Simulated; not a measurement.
**The complex As_O-Ir_Al in Al2O3 (R-3c) at charge −1**

How does the lattice of Al2O3 (R-3c) respond to As_O-Ir_Al at charge −1, and which states lie at the filling edge? The model is a cell of 80 host atoms with 1 O and 1 Al taken out and 1 As and 1 Ir put in.

Calculated with an electronic-structure code; plane-wave PAW DFT, PBEsol; relaxation and single points of a defect supercell at fixed charge in a uniform background.

## 1. The structure

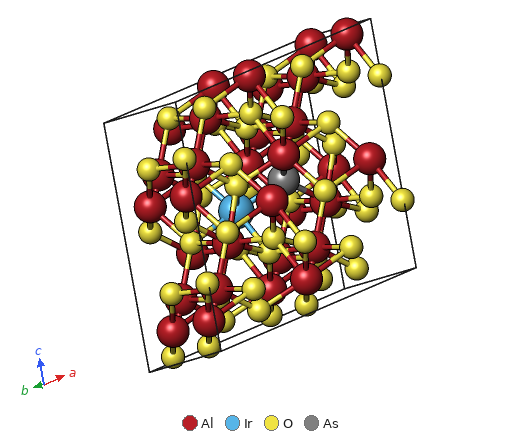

The cell as given, slightly off an axis (aluminium red, iridium blue, oxygen yellow, arsenic grey). Some periodic images of atoms are drawn too.

The cell holds 80 atoms: 31 Al, 1 Ir, 47 O and 1 As. Its edges and angles: a = 10.278 Å, b = 10.278 Å, c = 10.278 Å, α = 55.3°, β = 55.3°, γ = 55.3°. It derives from Al2O3 (space group R-3c). Nearest the centre at fractional (0.526, 0.352, 0.449): Ir2 at 0.93 Å, As49 at 0.93 Å, O18 at 2.13 Å, O47 at 2.19 Å, Al53 at 2.24 Å, O20 at 2.24 Å, O26 at 2.24 Å, Al41 at 2.47 Å. The cell carries charge −1.

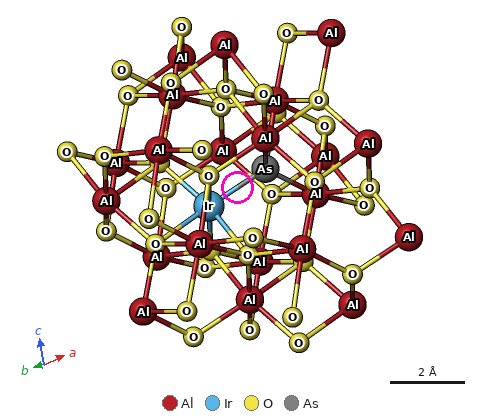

The atoms within 5 Å of the centre. A ring marks the centre wherever it is empty.

Known beforehand: the electronic dielectric constant, (3.29, 3.29, 3.26), and the static one, (9.66, 9.66, 11.75), from a response run on this crystal (DFPT, PBEsol) at that run's own cell.

The cell's shortest repeat is 9.5 Å.

## 2. Relaxing the atoms, PBEsol

Each atom starts 0.05 Å or so off its site in a random direction. Forces are taken at one point at (¼, ¼, ¼). The cell holds 1 electron more than the neutral one, with a uniform background that keeps it neutral on the whole.

The input, qm1.relax/input.yaml:

```yaml
crystal:
  lattice:
    - [4.77330533, 2.75586912, 8.67524507]
    - [-4.77330533, 2.75586912, 8.67524507]
    - [0.0, -5.51173823, 8.67524507]
  atoms:
    - { symbol: Al, position: [0.3239766, 0.3239766, 0.3239766] }
    - { symbol: Ir, position: [0.4260234, 0.4260234, 0.4260234] }
    - { symbol: Al, position: [0.0739766, 0.0739766, 0.0739766] }
    - { symbol: Al, position: [0.1760234, 0.1760234, 0.1760234] }
    - { symbol: O, position: [0.22208415, 0.02791585, 0.375] }
    - { symbol: O, position: [0.47208415, 0.125, 0.27791585] }
    - { symbol: O, position: [0.02791585, 0.375, 0.22208415] }
    - { symbol: O, position: [0.375, 0.22208415, 0.02791585] }
    - { symbol: O, position: [0.125, 0.27791585, 0.47208415] }
    - { symbol: O, position: [0.27791585, 0.47208415, 0.125] }
    - { symbol: Al, position: [0.3239766, 0.3239766, 0.8239766] }
    - { symbol: Al, position: [0.4260234, 0.4260234, 0.9260234] }
    - { symbol: Al, position: [0.0739766, 0.0739766, 0.5739766] }
    - { symbol: Al, position: [0.1760234, 0.1760234, 0.6760234] }
    - { symbol: O, position: [0.22208415, 0.02791585, 0.875] }
    - { symbol: O, position: [0.47208415, 0.125, 0.77791585] }
    - { symbol: O, position: [0.02791585, 0.375, 0.72208415] }
    - { symbol: O, position: [0.375, 0.22208415, 0.52791585] }
    - { symbol: O, position: [0.125, 0.27791585, 0.97208415] }
    - { symbol: O, position: [0.27791585, 0.47208415, 0.625] }
    - { symbol: Al, position: [0.3239766, 0.8239766, 0.3239766] }
    - { symbol: Al, position: [0.4260234, 0.9260234, 0.4260234] }
    - { symbol: Al, position: [0.0739766, 0.5739766, 0.0739766] }
    - { symbol: Al, position: [0.1760234, 0.6760234, 0.1760234] }
    - { symbol: O, position: [0.22208415, 0.52791585, 0.375] }
    - { symbol: O, position: [0.47208415, 0.625, 0.27791585] }
    - { symbol: O, position: [0.02791585, 0.875, 0.22208415] }
    - { symbol: O, position: [0.375, 0.72208415, 0.02791585] }
    - { symbol: O, position: [0.125, 0.77791585, 0.47208415] }
    - { symbol: O, position: [0.27791585, 0.97208415, 0.125] }
    - { symbol: Al, position: [0.3239766, 0.8239766, 0.8239766] }
    - { symbol: Al, position: [0.4260234, 0.9260234, 0.9260234] }
    - { symbol: Al, position: [0.0739766, 0.5739766, 0.5739766] }
    - { symbol: Al, position: [0.1760234, 0.6760234, 0.6760234] }
    - { symbol: O, position: [0.22208415, 0.52791585, 0.875] }
    - { symbol: O, position: [0.47208415, 0.625, 0.77791585] }
    - { symbol: O, position: [0.02791585, 0.875, 0.72208415] }
    - { symbol: O, position: [0.375, 0.72208415, 0.52791585] }
    - { symbol: O, position: [0.125, 0.77791585, 0.97208415] }
    - { symbol: O, position: [0.27791585, 0.97208415, 0.625] }
    - { symbol: Al, position: [0.8239766, 0.3239766, 0.3239766] }
    - { symbol: Al, position: [0.9260234, 0.4260234, 0.4260234] }
    - { symbol: Al, position: [0.5739766, 0.0739766, 0.0739766] }
    - { symbol: Al, position: [0.6760234, 0.1760234, 0.1760234] }
    - { symbol: O, position: [0.72208415, 0.02791585, 0.375] }
    - { symbol: O, position: [0.97208415, 0.125, 0.27791585] }
    - { symbol: O, position: [0.52791585, 0.375, 0.22208415] }
    - { symbol: O, position: [0.875, 0.22208415, 0.02791585] }
    - { symbol: As, position: [0.625, 0.27791585, 0.47208415] }
    - { symbol: O, position: [0.77791585, 0.47208415, 0.125] }
    - { symbol: Al, position: [0.8239766, 0.3239766, 0.8239766] }
    - { symbol: Al, position: [0.9260234, 0.4260234, 0.9260234] }
    - { symbol: Al, position: [0.5739766, 0.0739766, 0.5739766] }
    - { symbol: Al, position: [0.6760234, 0.1760234, 0.6760234] }
    - { symbol: O, position: [0.72208415, 0.02791585, 0.875] }
    - { symbol: O, position: [0.97208415, 0.125, 0.77791585] }
    - { symbol: O, position: [0.52791585, 0.375, 0.72208415] }
    - { symbol: O, position: [0.875, 0.22208415, 0.52791585] }
    - { symbol: O, position: [0.625, 0.27791585, 0.97208415] }
    - { symbol: O, position: [0.77791585, 0.47208415, 0.625] }
    - { symbol: Al, position: [0.8239766, 0.8239766, 0.3239766] }
    - { symbol: Al, position: [0.9260234, 0.9260234, 0.4260234] }
    - { symbol: Al, position: [0.5739766, 0.5739766, 0.0739766] }
    - { symbol: Al, position: [0.6760234, 0.6760234, 0.1760234] }
    - { symbol: O, position: [0.72208415, 0.52791585, 0.375] }
    - { symbol: O, position: [0.97208415, 0.625, 0.27791585] }
    - { symbol: O, position: [0.52791585, 0.875, 0.22208415] }
    - { symbol: O, position: [0.875, 0.72208415, 0.02791585] }
    - { symbol: O, position: [0.625, 0.77791585, 0.47208415] }
    - { symbol: O, position: [0.77791585, 0.97208415, 0.125] }
    - { symbol: Al, position: [0.8239766, 0.8239766, 0.8239766] }
    - { symbol: Al, position: [0.9260234, 0.9260234, 0.9260234] }
    - { symbol: Al, position: [0.5739766, 0.5739766, 0.5739766] }
    - { symbol: Al, position: [0.6760234, 0.6760234, 0.6760234] }
    - { symbol: O, position: [0.72208415, 0.52791585, 0.875] }
    - { symbol: O, position: [0.97208415, 0.625, 0.77791585] }
    - { symbol: O, position: [0.52791585, 0.875, 0.72208415] }
    - { symbol: O, position: [0.875, 0.72208415, 0.52791585] }
    - { symbol: O, position: [0.625, 0.77791585, 0.97208415] }
    - { symbol: O, position: [0.77791585, 0.97208415, 0.625] }
  host:
    repeats: [2, 2, 2]
    atoms:
      - { symbol: Al, position: [0.6479532, 0.6479532, 0.6479532] }
      - { symbol: Al, position: [0.8520468, 0.8520468, 0.8520468] }
      # ... 8 more atoms of the perfect host
total_charge: -1
basis:
  ecutwfc: 420
  xc_grid: 2
hamiltonian:
  xc: pbesol
  pseudopotentials: { kind: paw, paw: { folder: soft_1 }, xc_functional: pbe }
kpoints:
  mp_grid: { grid: [1, 1, 1], shift: [0.25, 0.25, 0.25] }
scf:
  occupations: { method: fixed }
  max_iter: 60
output:
  forces: true
  charged_corrections:
    epsilon: [3.29, 3.29, 3.26]
    static_epsilon: [9.66, 9.66, 11.75]
    defect_position: [0.525512, 0.35197, 0.449054]
relax:
  f_tol: 0.02
  max_steps: 80
  random_displacement: { amplitude: 0.05, seed: 9813 }
checkpoint:
  write: "../qm1.relax.run"
  compress: false
  write_wavefunctions: true
  write_every: 100000
```

Started as:

```sh
dft run input.yaml --threads 4 --pin off --max-ram 7536MiB --backend cpu --events-out ev --progress --plain --runs-dir out
```

Numbers of over 12 decimals in the logs are rounded to 6 here.

The program printed:

```text
[... repeated set-up lines and file paths are left out, and long positions are rounded to six places ...]
Engine: dft, aarch64-unknown-linux-gnu
Pseudopotentials: kind: paw
Pseudopotential: Al, paw, valence charge 3, recommended cutoff 420 eV (normal), soft_1/Al.paw
Pseudopotential: Ir, paw, valence charge 17, recommended cutoff 420 eV (normal), soft_1/Ir.paw
Pseudopotential: O, paw, valence charge 6, recommended cutoff 420 eV (normal), soft_1/O.paw
Pseudopotential: As, paw, valence charge 15, recommended cutoff 420 eV (normal), soft_1/As.paw
Functional definition: PBEsol
  exchange = pbesol_x
  correlation = pbesol_c
Crystal: 80 atoms, lattice volume = 684.717 Å³
Basis set: ecut = 420 eV, 13355 PW (Γ), exchange–correlation on 144×144×144 points (8 copies of the dense FFT grid, shifted against one another)
Bands: 284, of which v1, the nominal top of the filled ones, is band 204 counted from 1 (203 counted from 0)
Symmetry: 1 space group operations
k-points: 1
Non-local potential: Al, projectors of the file, l = 0: 2, l = 1: 2, l = 2: 1
Non-local potential: Ir, projectors of the file, l = 0: 3, l = 1: 2, l = 2: 2, l = 3: 1
Non-local potential: O, projectors of the file, l = 0: 2, l = 1: 2, l = 2: 1
Non-local potential: As, projectors of the file, l = 0: 2, l = 1: 2, l = 2: 3, l = 3: 1
PAW form: soft (Blöchl's): semilocal exchange-correlation on the pseudo side does not see the compensation charge
PAW frozen core: Al, regenerated for the run's functional, and the local potential with it (the file was generated under x = pbe(κ = 0.804, μ = 0.219515), c = pbe(β = 0.066725))
PAW frozen core: Ir, regenerated for the run's functional, and the local potential with it (the file was generated under x = pbe(κ = 0.804, μ = 0.219515), c = pbe(β = 0.066725))
PAW frozen core: O, regenerated for the run's functional, and the local potential with it (the file was generated under x = pbe(κ = 0.804, μ = 0.219515), c = pbe(β = 0.066725))
PAW frozen core: As, regenerated for the run's functional, and the local potential with it (the file was generated under x = pbe(κ = 0.804, μ = 0.219515), c = pbe(β = 0.066725))
PAW one-centre angular grid: Al, 110 points (default); XC on 64 Gauss nodes
PAW one-centre angular grid: Ir, 590 points (default); XC on 64 Gauss nodes
PAW one-centre angular grid: O, 110 points (default); XC on 64 Gauss nodes
PAW one-centre angular grid: As, 590 points (default); XC on 64 Gauss nodes
Initial density: superposition of atomic densities (chi_scale 0.1, normalization cell, long waves kept (reshape's long-wave potential 0.87 eV rms))
Initial wavefunctions: pseudopotential atomic-orbital guess
Functional: x = pbesol(κ = 0.804, μ = 0.123457), c = pbesol(β = 0.046)
SCF iter   1: F=—  HF=-59360.068217 eV  |F-HF|=—  |Δ(HF+E_count)|=         —  Δρ=1.12e-1  dr2=1.33e2  ethr=3.10e-3  ⟨swp⟩=5.0  Hψ=872  notcnv=0  defer=77
preconditioner: auto → Resta (q_TF=auto, 2.503 Å⁻¹)  ε∞=3.5  [insulator: Δε(μ)=1.709 eV  Ē_g=17.851 eV  n_scr=174 (ndim 8)  ℏωp=28.0 eV  f_vac=0.000  ε∞_Penn≈3.5]
SCF iter   2: F=—  HF=-59324.611254 eV  |F-HF|=—  |Δ(HF+E_count)|=    3.55e1  Δρ=4.43e-2  dr2=1.79e1  ethr=3.10e-3  ⟨swp⟩=4.0  Hψ=513  notcnv=0  defer=77
SCF iter   3: F=—  HF=-59319.304086 eV  |F-HF|=—  |Δ(HF+E_count)|=    5.31e0  Δρ=1.86e-2  dr2=2.17e0  ethr=3.10e-3  ⟨swp⟩=3.0  Hψ=496  notcnv=0  defer=78
SCF iter   4: F=—  HF=-59318.810840 eV  |F-HF|=—  |Δ(HF+E_count)|=   4.93e-1  Δρ=6.12e-3  dr2=2.04e-1  ethr=5.32e-4  ⟨swp⟩=2.0  Hψ=495  notcnv=0  defer=78
SCF iter   5: F=—  HF=-59318.793825 eV  |F-HF|=—  |Δ(HF+E_count)|=   1.70e-2  Δρ=2.73e-3  dr2=3.21e-2  ethr=4.99e-5  ⟨swp⟩=3.0  Hψ=498  notcnv=0  defer=78
SCF iter   6: F=—  HF=-59318.791512 eV  |F-HF|=—  |Δ(HF+E_count)|=   2.31e-3  Δρ=5.21e-4  dr2=1.60e-3  ethr=7.88e-6  ⟨swp⟩=3.0  Hψ=376  notcnv=0  defer=78
SCF iter   7: F=—  HF=-59318.792371 eV  |F-HF|=—  |Δ(HF+E_count)|=   8.59e-4  Δρ=2.65e-4  dr2=4.23e-4  ethr=3.92e-7  ⟨swp⟩=2.0  Hψ=410  notcnv=0  defer=78
SCF iter   8: F=—  HF=-59318.792349 eV  |F-HF|=—  |Δ(HF+E_count)|=   2.25e-5  Δρ=7.43e-5  dr2=3.56e-5  ethr=1.04e-7  ⟨swp⟩=2.0  Hψ=410  notcnv=0  defer=78
SCF iter   9: F=-59318.792362 eV  HF=-59318.792364 eV  |F-HF|=1.74e-6  |Δ(HF+E_count)|=   1.50e-5  Δρ=2.69e-5  dr2=4.48e-6  ethr=2.45e-9  ⟨swp⟩=4.0  Hψ=826  notcnv=0
SCF 1 converged in 9 iterations: F = -59318.792362 eV  dr2 = 4.48e-6
  greatest PAW one-centre occupation: 1.007 electrons in one spin orbital (limit 2), on the Ir atom at site 1 (counted from 0), in its partial waves of l = 1
relax step   1: F+E_penalty+E_count = -59318.79236185 eV  Δ(F+E_penalty+E_count) = +0.000e0 eV  max|allowed force component| = 2.806e1 eV/Å  Δτ_max = 0.0000 Å  (9 SCF iters, dr2 threshold 1.00e-5 eV, accepted)
[... the SCF cycles and remarks between the steps are left out from here to the last step ...]
relax step   2: F+E_penalty+E_count = -59326.24255615 eV  Δ(F+E_penalty+E_count) = -7.450e0 eV  max|allowed force component| = 6.978e0 eV/Å  Δτ_max = 0.1948 Å  (6 SCF iters, dr2 threshold 1.00e-4 eV, accepted)
relax step   3: F+E_penalty+E_count = -59330.80152295 eV  Δ(F+E_penalty+E_count) = -4.559e0 eV  max|allowed force component| = 2.462e0 eV/Å  Δτ_max = 0.1960 Å  (7 SCF iters, dr2 threshold 1.00e-4 eV, accepted)
relax step   4: F+E_penalty+E_count = -59331.65841256 eV  Δ(F+E_penalty+E_count) = -8.569e-1 eV  max|allowed force component| = 5.730e-1 eV/Å  Δτ_max = 0.2000 Å  (6 SCF iters, dr2 threshold 1.00e-4 eV, accepted)
relax step   5: F+E_penalty+E_count = -59331.73971517 eV  Δ(F+E_penalty+E_count) = -8.130e-2 eV  max|allowed force component| = 2.451e-1 eV/Å  Δτ_max = 0.0352 Å  (5 SCF iters, dr2 threshold 2.05e-5 eV, accepted)
relax step   6: F+E_penalty+E_count = -59331.74786485 eV  Δ(F+E_penalty+E_count) = -8.150e-3 eV  max|allowed force component| = 9.402e-2 eV/Å  Δτ_max = 0.0127 Å  (5 SCF iters, dr2 threshold 3.76e-6 eV, accepted)
relax step   7: F+E_penalty+E_count = -59331.74854571 eV  Δ(F+E_penalty+E_count) = -6.809e-4 eV  max|allowed force component| = 1.618e-2 eV/Å  Δτ_max = 0.0031 Å  (4 SCF iters, dr2 threshold 1.30e-6 eV, accepted)
iter 1 solved again at ethr=2.01e-10 eV; its pass at ethr=3.10e-3 eV (dr2=8.19e-7 eV) is discarded
SCF iter   1: F=—  HF=-59331.748539 eV  |F-HF|=—  |Δ(HF+E_count)|=         —  Δρ=1.32e-5  dr2=8.18e-7  ethr=2.01e-10  ⟨swp⟩=1.0  Hψ=644  notcnv=0  defer=76
SCF iter   2: F=—  HF=-59331.748546 eV  |F-HF|=—  |Δ(HF+E_count)|=   6.55e-6  Δρ=6.67e-6  dr2=2.11e-7  ethr=2.01e-10  ⟨swp⟩=2.0  Hψ=356  notcnv=0  defer=76
SCF iter   3: F=-59331.748546 eV  HF=-59331.748546 eV  |F-HF|=3.10e-8  |Δ(HF+E_count)|=   2.54e-8  Δρ=3.13e-6  dr2=5.67e-8  ethr=2.45e-11  ⟨swp⟩=4.0  Hψ=708  notcnv=0
SCF 8 converged in 3 iterations: F = -59331.748546 eV  dr2 = 5.67e-8
relax step   8: F+E_penalty+E_count = -59331.74854594 eV  Δ(F+E_penalty+E_count) = -2.368e-7 eV  max|allowed force component| = 1.633e-2 eV/Å  Δτ_max = 0.0000 Å  (3 SCF iters, accepted)
NSCF: frozen V_eff on 1 k-points
the band table was solved once a step of the walk had ended and its energy, with any forces and stress, was formed, with the checks that follow a solve (1446 applications of the Hamiltonian). They found nothing against the state; [...]
SCF converged after 3 iterations
Free energy (F): -59331.748546 eV
Harris-Foulkes:  -59331.748546 eV  (|F-HF|=3.10e-8)
Internal energy: -59331.748546 eV  (E = F + TS)
E sigma→0 (E₀):  -59331.748546 eV
Fermi energy:    11.655149 eV
--- Per-component energies (eV) ---
  E_band       = 141.974312
  E_kinetic    = 9597.263584
  E_local      = -20096.578841  (includes V_loc(G=0)·N_el)
  E_nonlocal   = 2582.692928
  E_hartree    = 8146.992291
  E_xc         = -4892.682060
  E_vxc        = -5652.153765  (∫ρ·V_xc dr)
  E_paw        = -32674.312277  (= ΣΔE_a)
  E_vpaw       = -2583.269861  (= ΣTr[D̂ρ^β])
  E_aug_tail   = 0.037697  (compensation charges beyond the density's cutoff)
  E_ewald      = -21998.645489
  E_core_change = 3.483621  (= ΣΔE_core)
  E_smearing   = -0.000000  (= −TS)
  E_closure    = 0.000000  (closes the sum)
  E_deformation_potential = -19.203718  (in the stress; not in F)
  Σ components = -59331.748546   (vs F -59331.748546, Δ=0.00e0)
--- Forces (eV/Å), atoms counted from 1 ---
  atom   1  Al    -0.00587597     0.00172072     0.01632689
  atom   2  Ir     0.01300801    -0.00645662    -0.00045282
  [... 13 atoms left out ...]
  atom  16  O     -0.00132997    -0.00061977    -0.00084825
  [... 1 atom left out ...]
  atom  18  O     -0.00028420     0.00521585     0.00675938
  [... 1 atom left out ...]
  atom  20  O     -0.00046653     0.00682135    -0.00159959
  [... 5 atoms left out ...]
  atom  26  O      0.00299857     0.00210059     0.00282035
  [... 14 atoms left out ...]
  atom  41  Al    -0.00988899     0.00650090    -0.00365839
  [... 5 atoms left out ...]
  atom  47  O      0.00478230     0.00282987     0.00188724
  [... 1 atom left out ...]
  atom  49  As    -0.01464497     0.00530195     0.00164095
  [... 3 atoms left out ...]
  atom  53  Al     0.00326611    -0.00250516    -0.00069214
  atom  54  Al    -0.00237413     0.00541288    -0.00008735
  [... 26 atoms left out ...]
  max |Σ_I F_I| component: 4.31e-5 eV/Å
--- Charged-cell corrections in eV (Makov–Payne, q = -1.000 e, ε = [9.660, 9.660, 11.750]) ---
  F (periodic)     = -59331.748546  (uncorrected; the corrections below are reported, never added to it)
  E_corr1          = +0.228800  (monopole, q²α_M/2ε̄L, of the cell on which ε is isotropic)
  F Makov-Payne    = -59331.519746  (F + E_corr1; no measured alignment; for a localised charge, not one spread in a band: unchecked)
  no potential alignment in this run, which stands beside a crystal: run the host's input off dft write-host-input, and read the two finished runs by dft place-levels (neither reads a slab, a wire or a sheet, whose cell leaves a vacuum)
--- Band table (eV) ---
  k-point 0: bands = ["-80.8555", "-37.9404", "-37.8719", "-37.6308", [... 276 left out ...] "21.0983", "21.1407", "21.1886", "21.2510"]
--- Relaxed structure (8 steps of the walk, 8 accepted, 0 SCFs on fresh bases) ---
  F+E_penalty+E_count = -59331.74854594 eV   max|allowed force component| = 1.633e-2 eV/Å
  atoms:
    - { symbol: Al, position: [0.315567, 0.325603, 0.323468] }
    - { symbol: Ir, position: [0.395090, 0.442362, 0.416488] }
    [... 13 atoms left out ...]
    - { symbol: O, position: [0.465433, 0.116769, 0.792285] }
    [... 1 atom left out ...]
    - { symbol: O, position: [0.363635, 0.213896, 0.534965] }
    [... 1 atom left out ...]
    - { symbol: O, position: [0.261849, 0.475396, 0.640242] }
    [... 5 atoms left out ...]
    - { symbol: O, position: [0.472335, 0.643255, 0.261210] }
    [... 14 atoms left out ...]
    - { symbol: Al, position: [0.863839, 0.334670, 0.281692] }
    [... 5 atoms left out ...]
    - { symbol: O, position: [0.523181, 0.385009, 0.202860] }
    [... 1 atom left out ...]
    - { symbol: As, position: [0.636451, 0.284057, 0.454956] }
    [... 3 atoms left out ...]
    - { symbol: Al, position: [0.567883, 0.059080, 0.585422] }
    - { symbol: Al, position: [0.687910, 0.172086, 0.686609] }
    [... 26 atoms left out ...]
```

Run time: 57 s. Hardware: 4 threads of Arm Neoverse V2, shared host; peak memory 1.5 GiB; 3.5 min of CPU time.

Relaxation path:

```csv
step,energy less that of the first step (eV),largest force component (eV/Å)
1,0.0000,28.0563
2,-7.4502,6.9781
3,-12.0092,2.4618
4,-12.8661,0.5730
5,-12.9474,0.2451
6,-12.9555,0.0940
7,-12.9562,0.0162
8,-12.9562,0.0163
```

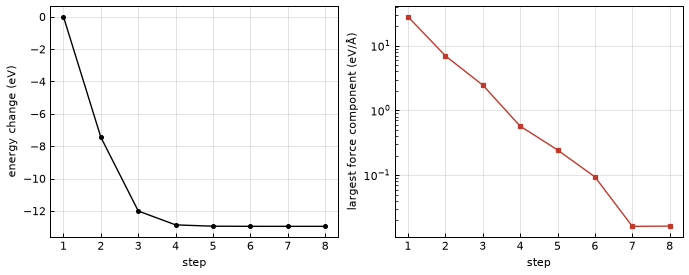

Energy and largest force along the relaxation.

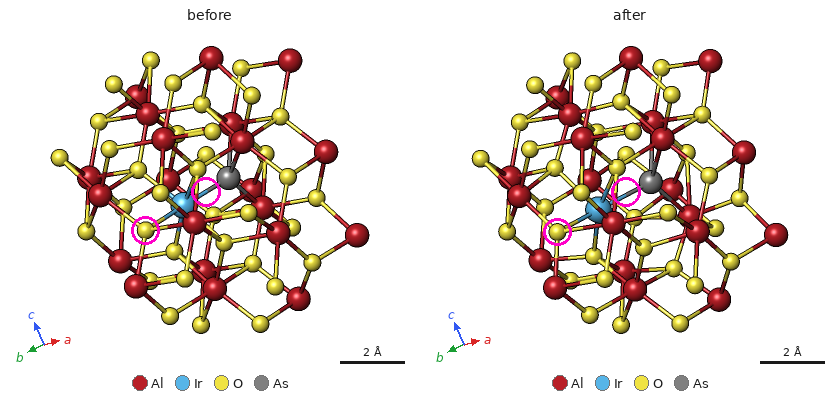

Before and after: the atoms that start within 5 Å of the centre. O25, which moves most, is ringed if it is among them. A ring with no atom in it marks the empty centre.

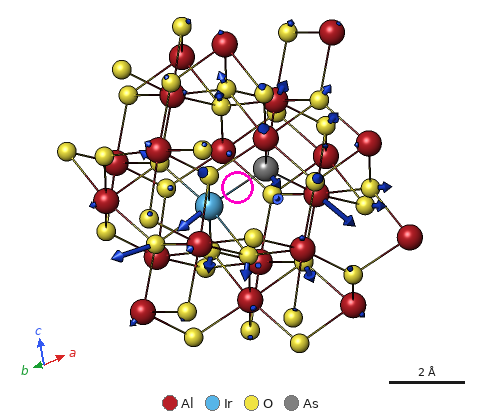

Displacements in the relaxation from the typed sites near the centre, exaggerated; the longest in the cell stands for 0.44 Å. A ring marks the centre wherever it is empty.

The atoms that moved most (Å, from the sites as typed, ahead of the random displacement):

```csv
atom,dx,dy,dz,length
O25,-0.301,-0.122,-0.295,0.439
Al41,0.140,0.373,0.073,0.405
Ir2,-0.225,0.013,-0.208,0.307
O50,-0.017,0.181,0.052,0.189
O47,-0.070,0.121,-0.119,0.184
Al54,0.076,-0.036,0.163,0.183
O26,-0.085,0.144,0.017,0.168
O58,0.073,-0.002,0.136,0.154
```

The largest force component ends at 0.0163 eV/Å, within the tolerance of 0.02 eV/Å. The energy fell by 12.96 eV, counted from the randomly displaced start.

Neighbours of the ideal centre at the end:

```csv
atom,distance (Å)
As49,0.957
Ir2,1.230
O18,2.270
O47,2.367
Al53,2.371
O20,2.384
O26,2.399
Al41,2.815
Al54,2.856
O16,2.862
```

[end of part 1 of 2]

[Logs are printed without paths, hosts, clocks, repeated set-up lines and the standing remarks that a program may print on its own settings, such as how far it seeks lower states.]

[Hosts, paths, dates, database ids (printed as entryN), source tags and the programs' standing remarks are cut or masked in the printed files.]

[A defect's name tells the site on which it was built; relaxed atoms can leave that site.]

[For some hosts the program warned that the k-mesh of the response run may be too coarse for force constants and the static dielectric constant; such warnings are not shown here.]
